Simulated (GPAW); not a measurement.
# MgF2 (Sellaite): one start, several treatments of the self-energy

Aim: compare treatments of exchange, screening and correlation for the gap of MgF2 (Sellaite).

Calculated with GPAW 26.7.0; LDA and many-body steps on it, plane waves.

## (1) The starting structure

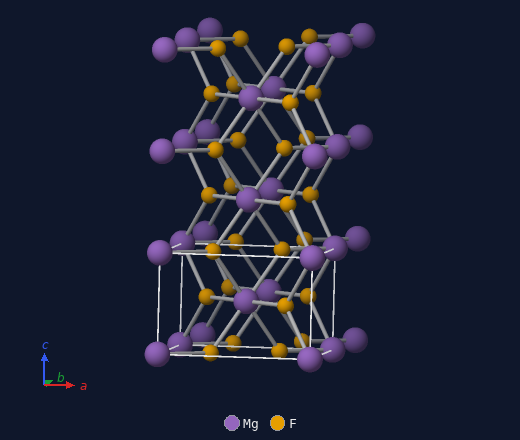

The cell as given, slightly off an axis (magnesium purple, fluorine orange). 1×2×3 cells are drawn. Some periodic images of atoms are drawn too.

Coordinates:

```cif
data_structure
_symmetry_space_group_name_H-M 'P4_2/mnm'
_symmetry_Int_Tables_number 136
_cell_length_a 4.6250
_cell_length_b 4.6250
_cell_length_c 3.0520
_cell_angle_alpha 90.000
_cell_angle_beta 90.000
_cell_angle_gamma 90.000
_cell_volume 65.28
loop_
_atom_site_label
_atom_site_type_symbol
_atom_site_symmetry_multiplicity
_atom_site_Wyckoff_symbol
_atom_site_fract_x
_atom_site_fract_y
_atom_site_fract_z
_atom_site_occupancy
Mg1 Mg 2 a 0.00000 0.00000 0.00000 1
F1 F 4 f 0.30300 0.30300 0.00000 1
```

The cell and positions come from the Crystallography Open Database and are kept as given unless a step says otherwise.

## (2) Empty states on the mesh, 4×4×6 mesh, 158 bands

This step: GPAW 26.7.0; DFT, LDA, plane waves, PAW.

The sums over transitions need many empty states on a uniform mesh; this step solves for them.

Input file run.py:

```python
import json
import numpy as np
from gpaw.mpi import world
from gpaw import GPAW

calc = GPAW('gs.gpw').fixed_density(kpts={'size': (4, 4, 6), 'gamma': True},
    parallel={'domain': 1, 'band': 1},
    txt='nscf.txt')
calc.diagonalize_full_hamiltonian(nbands=158)
calc.write('full.gpw', mode='all')
res = {}
kpts = calc.get_ibz_k_points()
res['kpts'] = kpts
res['eigenvalues'] = [calc.get_eigenvalues(kpt=k) for k in range(len(kpts))]
res['n_electrons'] = calc.get_number_of_electrons()

if world.rank == 0:
    with open('result.json', 'w') as f:
        json.dump(res, f, default=lambda x: x.tolist())
```

Command:

```bash
> mpirun -n 4 gpaw python run.py
```

Numbers of over 12 decimals in the logs are rounded to 6 here.

Log:

```text
Diagonalizing LCAO Hamiltonian
Converting LCAO to pw mode
convergence criteria:
- Maximum integral of absolute [eigenst]ate change: 4e-08 eV^2 / valence electron
maximum number of iterations: 100

SCF iterations
|iter     |     time |      energy | eigst |  dens |
|iter:   1|  |             | +0.71 |       |
|iter:   2|  |             | -0.30 |       |
|iter:   3|  |             | -0.92 |       |
[...]
|iter:  22|  |             | -7.16 |       |
|iter:  23|  |             | -7.35 |       |
|iter:  24|  |             | -7.48c|       |
SCF steps: 24
  __  _  _
 | _ |_)|_||  |
 |__||  | ||/\| - 26.7.0

Input parameters:
  mode=PW(ecut=600.0),
  convergence={'density': 1e-06, 'bands': -3},
  gpts=array([27, 27, 18]),
  kpts=MonkhorstPack(size=(4, 4, 6), gamma=True),
  maxiter=100,
  nbands=33,
  occupations=Occupations(name='fermi-dirac', width=0.001, fixmagmom=False),
  parallel={'domain': 1, 'band': 1},
  xc=XC(name='LDA')
Matrix size: 2192x2192
# Writing to full.gpw (mode='all')
  [... matrices ...]

timing:  # [seconds]
  Total: 59.414  # ━━━━━━━━━━━━━━━━━━━━━━━━━━━━━━━━━━━━━━━━━━━━━━━━━━━━━━━━━━
```

Wall time 74 s (4 MPI ranks of Arm Neoverse V2, shared host); peak memory 2.4 GiB; 5 min of CPU time.

Numbers from this step:

```yaml
gap: 6.767 eV
k_of_the_valence_top: 0, 0, 0
k_of_the_conduction_bottom: 0, 0, 0
least_direct_gap: 6.767 eV
k_points_computed: 28
lowest_point_of_the_top_converged_band_above_the_valence_top: 88.7252 eV
```

On this mesh the gap is 6.767 eV.

## (3) G0W0, Godby-Needs plasmon pole

G0W0 replaces the xc potential by the self-energy, built once from these orbitals. Only a window of levels is corrected, while the sums run over the empty bands that the input names.

This step: G0W0 with a vertex from the rALDA kernel on LDA, plane waves, PAW.

Input file run.py:

```python
import json
import numpy as np
from gpaw.mpi import world
from gpaw.response.g0w0 import G0W0

gw = G0W0('full.gpw',
    filename='gw',
    kpts=[0],
    bands=(22, 26),
    ecut=100,
    nbands=148,
    integrate_gamma='WS',
    ppa=True,
    xc='rALDA',
    fxc_mode=None,
    fxc_modes=['GWP', 'GWS', 'GWG'],
    do_GW_too=True)
gw.calculate()
res = {mode: {k: v for k, v in r.items() if k != 'sigma_eskwn'}
       for mode, r in gw.all_results.items()}

if world.rank == 0:
    with open('result.json', 'w') as f:
        json.dump(res, f, default=lambda x: x.tolist())
```

Command:

```bash
> mpirun -n 4 gpaw python run.py
```

Log:

```text
Using integrator: PointIntegrator
FrequencyGridDescriptor(from 0.000+0.000j to 0.000+27.211j eV, 2 points)
Nonperiodic BCs:  [False False False]
Using integrator: PointIntegrator
FrequencyGridDescriptor(from 0.000+0.000j to 0.000+27.211j eV, 2 points)
Nonperiodic BCs:  [False False False]
  ___  _ _ _
 |   || | | |
 | | || | | |
 |__ ||_____|
 |___|

BZ k-points: Symmetries present (total): 8

  [... matrices ...]
96 k-points: 4 x 4 x 6 Monkhorst-Pack grid + [1/8,1/8,1/12]
28 k-points in the irreducible part of the Brillouin zone
       k-points in crystal coordinates                weights
   0:     0.00000000    0.00000000    0.00000000          1/96
   1:     0.00000000    0.00000000    0.16666667          2/96
   2:     0.00000000    0.00000000    0.33333333          2/96
   3:     0.00000000    0.00000000    0.50000000          1/96
   4:     0.25000000   -0.25000000    0.00000000          2/96
   5:     0.25000000   -0.25000000    0.16666667          4/96
   6:     0.25000000   -0.25000000    0.33333333          4/96
   7:     0.25000000   -0.25000000    0.50000000          2/96
   8:     0.25000000    0.00000000    0.00000000          4/96
   9:     0.25000000    0.00000000    0.16666667          8/96
          ...
  27:     0.50000000    0.50000000    0.50000000          1/96

Distributing spins, k-points and bands (1 x 1 x 4) over 4 processes
Number of blocks: 1

Quasi particle states:
k-points (IBZ indices): [0]
Band range: (22, 26)
  [... matrices ...]
Computational parameters:
Plane wave cut-off: 100 eV
Number of bands: 148
Coulomb cutoff: None
Broadening: 0.1 eV

fxc modes: GW, GWG, GWP, GWS
Kernel: rALDA
Using Godby-Needs plasmon-pole approximation:
  Fitting energy: i*E0, E0 = 1.000 Hartree
Summing all q:

Calculating screened Coulomb potential
No Coulomb truncation
FrequencyGridDescriptor(from 0.000+0.000j to 0.000+27.211j eV, 2 points)
Removing empty qpoint cache files...

Calculating chi0 body with:
    Ground state adapter containing:
    Number of spins: 1
    Number of kpoints: 96
    Number of irreducible kpoints: 28
    Number of completely occupied states: 24
    Number of partially occupied states: 24
    Occupied states memory: 4.805419921875 M / cpu

    Linear response parametrization:
    q_c: [0.0, 0.0, 1.3877787807814457e-17]
    Number of frequency points: 2
    Planewave cutoff: 100.0
    Number of bands: 148
    Number of planewaves: 161
    Broadening (eta): 1e-06
    comm.size: 4
    kncomm.size: 4
    blockcomm.size: 1

    Memory estimate of potentially large arrays:
        chi0_wGG: 0.791046 M / cpu
Integrating chi0 body.

Symmetries of q_c:
    Direct symmetries (Uq -> q): 8
    Indirect symmetries (TUq -> q): 0
In total 8 allowed symmetries.

  [... matrices ...]
28 groups of equivalent kpoints. 70.833333% reduction.

Integral kind: response function
Integrating chi0 head and wings.

Symmetries of q_c:
    Direct symmetries (Uq -> q): 8
    Indirect symmetries (TUq -> q): 0
In total 8 allowed symmetries.

  [... matrices ...]
28 groups of equivalent kpoints. 70.833333% reduction.

Integral kind: response function wings
Calculating rALDA kernel at 100.0 eV cutoff
q point 0 complete
q point 1 complete
q point 2 complete
q point 3 complete
q point 4 complete
q point 5 complete
[...]
q point 10 complete
q point 11 complete
q point 12 complete
[... the further q-points ...]

Results:
f:      Occupation numbers
eps:     KS-eigenvalues [eV]
vxc:     KS vxc [eV]
exx:     Exact exchange [eV]
sigma:   Self-energies [eV]
dsigma:  Self-energy derivatives
Z:       Renormalization factors
qp:      QP-energies [eV]

k-point 0 (0): (0.000, 0.000, 0.000)                GWP
band       f     eps     vxc     exx   sigma  dsigma       Z      qp
                                                                  GWP
  22   1.000  -0.618 -24.461 -32.025   5.178  -0.230   0.813  -2.557
  23   1.000  -0.292 -24.506 -32.234   5.307  -0.233   0.811  -2.255
  24   0.000   6.475 -12.797  -7.596  -3.035  -0.125   0.889   8.400
  25   0.000  11.556 -11.691  -5.796  -3.390  -0.129   0.886  13.776
                                                                  GWS
  22   1.000  -0.618 -24.461 -32.025   4.701  -0.196   0.836  -3.013
  23   1.000  -0.292 -24.506 -32.234   4.804  -0.198   0.835  -2.733
[...]
GWG
[...]
GW
[...]
23   1.000  -0.292 -24.506 -32.234   4.945  -0.213   0.824  -2.586
  24   0.000   6.475 -12.797  -7.596  -2.916  -0.117   0.895   8.521
  25   0.000  11.556 -11.691  -5.796  -3.236  -0.127   0.887  13.917
```

Run time: 9.5 min. Hardware: 4 MPI ranks; peak memory 3.3 GiB; 38 min of CPU time.

Numbers from this step:

| Property | Result |
| --- | --- |
| gap with the vertex in the polarisability | 10.66 eV |
| gap with the vertex in the self-energy | 11.68 eV |
| gap with the vertex in both | 11.27 eV |
| G0W0 gap on the points computed | 11.11 eV |
| least direct G0W0 gap on the computed points | 11.11 eV |
| Z at the valence top | 0.8243 |
| Z at the conduction bottom | 0.8952 |
| starting gap on the mesh | 6.767 eV |
| k of the valence top | 0, 0, 0 |
| k of the conduction bottom | 0, 0, 0 |

The gap on the mesh goes from 6.77 eV to 11.11 eV, a correction of +4.34 eV.

## (4) G0W0 with rALDA vertex

run.py: that of step 3 with these lines changed.

```diff
@@ -9,4 +9,4 @@
     bands=(22, 26),
-    ecut=100,
-    nbands=148,
+    ecut=60,
+    nbands=68,
     integrate_gamma='WS',
@@ -14,5 +14,3 @@
     xc='rALDA',
-    fxc_mode=None,
-    fxc_modes=['GWP', 'GWS', 'GWG'],
-    do_GW_too=True)
+    fxc_mode='GWG')
 gw.calculate()
```

Command:

```bash
> mpirun -n 4 gpaw python run.py
```

Log:

```text
Using integrator: PointIntegrator
FrequencyGridDescriptor(from 0.000+0.000j to 0.000+27.211j eV, 2 points)
Nonperiodic BCs:  [False False False]
Using integrator: PointIntegrator
FrequencyGridDescriptor(from 0.000+0.000j to 0.000+27.211j eV, 2 points)
Nonperiodic BCs:  [False False False]
  ___  _ _ _
 |   || | | |
 | | || | | |
 |__ ||_____|
 |___|

BZ k-points: Symmetries present (total): 8

  [... matrices ...]
96 k-points: 4 x 4 x 6 Monkhorst-Pack grid + [1/8,1/8,1/12]
28 k-points in the irreducible part of the Brillouin zone
       k-points in crystal coordinates                weights
   0:     0.00000000    0.00000000    0.00000000          1/96
   1:     0.00000000    0.00000000    0.16666667          2/96
   2:     0.00000000    0.00000000    0.33333333          2/96
[...]
9:     0.25000000    0.00000000    0.16666667          8/96
          ...
  27:     0.50000000    0.50000000    0.50000000          1/96

Distributing spins, k-points and bands (1 x 1 x 4) over 4 processes
Number of blocks: 1

Quasi particle states:
k-points (IBZ indices): [0]
Band range: (22, 26)
  [... matrices ...]
Computational parameters:
Plane wave cut-off: 60 eV
Number of bands: 68
Coulomb cutoff: None
Broadening: 0.1 eV

fxc modes: GWG
Kernel: rALDA
Using Godby-Needs plasmon-pole approximation:
  Fitting energy: i*E0, E0 = 1.000 Hartree
Summing all q:

Calculating screened Coulomb potential
No Coulomb truncation
FrequencyGridDescriptor(from 0.000+0.000j to 0.000+27.211j eV, 2 points)
Removing empty qpoint cache files...

Calculating chi0 body with:
    Ground state adapter containing:
    Number of spins: 1
    Number of kpoints: 96
    Number of irreducible kpoints: 28
    Number of completely occupied states: 24
    Number of partially occupied states: 24
    Occupied states memory: 4.805419921875 M / cpu

    Linear response parametrization:
    q_c: [0.0, 0.0, 1.3877787807814457e-17]
    Number of frequency points: 2
    Planewave cutoff: 60.0
    Number of bands: 68
    Number of planewaves: 67
    Broadening (eta): 1e-06
    comm.size: 4
    kncomm.size: 4
    blockcomm.size: 1

    Memory estimate of potentially large arrays:
        chi0_wGG: 0.136993 M / cpu
Integrating chi0 body.

Symmetries of q_c:
    Direct symmetries (Uq -> q): 8
    Indirect symmetries (TUq -> q): 0
In total 8 allowed symmetries.

  [... matrices ...]
28 groups of equivalent kpoints. 70.833333% reduction.

Integral kind: response function
Integrating chi0 head and wings.

Symmetries of q_c:
    Direct symmetries (Uq -> q): 8
    Indirect symmetries (TUq -> q): 0
In total 8 allowed symmetries.

  [... matrices ...]
28 groups of equivalent kpoints. 70.833333% reduction.

Integral kind: response function wings
Calculating rALDA kernel at 60.0 eV cutoff
q point 0 complete
q point 1 complete
q point 2 complete
[...]
q point 11 complete
q point 12 complete
[... the further q-points ...]

Results:
f:      Occupation numbers
eps:     KS-eigenvalues [eV]
vxc:     KS vxc [eV]
exx:     Exact exchange [eV]
sigma:   Self-energies [eV]
dsigma:  Self-energy derivatives
Z:       Renormalization factors
qp:      QP-energies [eV]

k-point 0 (0): (0.000, 0.000, 0.000)                GWG
band       f     eps     vxc     exx   sigma  dsigma       Z      qp
                                                                  GWG
  22   1.000  -0.618 -24.461 -32.025   4.768  -0.202   0.832  -2.943
  23   1.000  -0.292 -24.506 -32.234   4.858  -0.204   0.830  -2.675
  24   0.000   6.475 -12.797  -7.596  -2.417  -0.104   0.905   8.996
  25   0.000  11.556 -11.691  -5.796  -2.634  -0.108   0.902  14.499
```

Elapsed: 2.6 min, on 4 MPI ranks; peak memory 2.1 GiB.

This step gave:

```
quasiparticle gap on the points computed              : 11.67 eV
least direct quasiparticle gap on the computed points : 11.67 eV
Z at the valence top                                  : 0.8305
Z at the conduction bottom                            : 0.9054
starting gap on the mesh                              : 6.767 eV
k of the valence top                                  : 0, 0, 0
k of the conduction bottom                            : 0, 0, 0
```

Against G0W0 in GPAW (4×4×6 mesh, 148 bands, screening to 100 eV, Godby-Needs plasmon pole), the gap moves by +0.564 eV.

## (5) The runs together

Times are wall times on 4 MPI ranks of Arm Neoverse V2, shared host, good to a factor of about two.

```csv
run,mesh,bands,screening cutoff (eV),DFT gap (eV),gap on the mesh (eV),direct (eV),time
"G0W0, Godby-Needs plasmon pole",4×4×6,148,100,6.767,11.107,11.107,9.5 min
G0W0 with rALDA vertex,4×4×6,68,60,6.767,11.671,11.671,2.6 min
```

## (6) Results

```
G0W0, Godby-Needs plasmon pole : 11.107 eV
G0W0 with rALDA vertex         : 11.671 eV
known limits                   : not at the basis limit
```

In words: G0W0 with rALDA vertex: +0.564 eV against G0W0, Godby-Needs plasmon pole, at other bands or cutoff, so not like for like. With the rALDA kernel as a vertex the gap is 10.66 eV (in the polarisability), 11.68 eV (in the self-energy) and 11.27 eV (in both), against 11.11 eV without. Bands and cutoff are finite, so the gap is not at the basis limit. The miss can reach some tenths of an eV and take either sign; the mesh is an error of its own. These stock PAW sets were not made for GW. In the G0W0 runs levels were corrected at 1 k point alone, so a gap called «on the mesh» is the least over those, and an edge elsewhere would be missed.

[Paths, hosts, dates, memory and timing lines, banners, echoed tables and standing remarks are left out of the program output.]

[Logs are printed without paths, hosts, clocks, repeated set-up lines and the standing remarks that a program may print on its own settings, such as how far it seeks lower states.]

[Runs of the session that timed out or met a known fault of the program may be left out.]

[Hosts, paths, dates, database ids (printed as entryN), source tags and the programs' standing remarks are cut or masked in the printed files.]
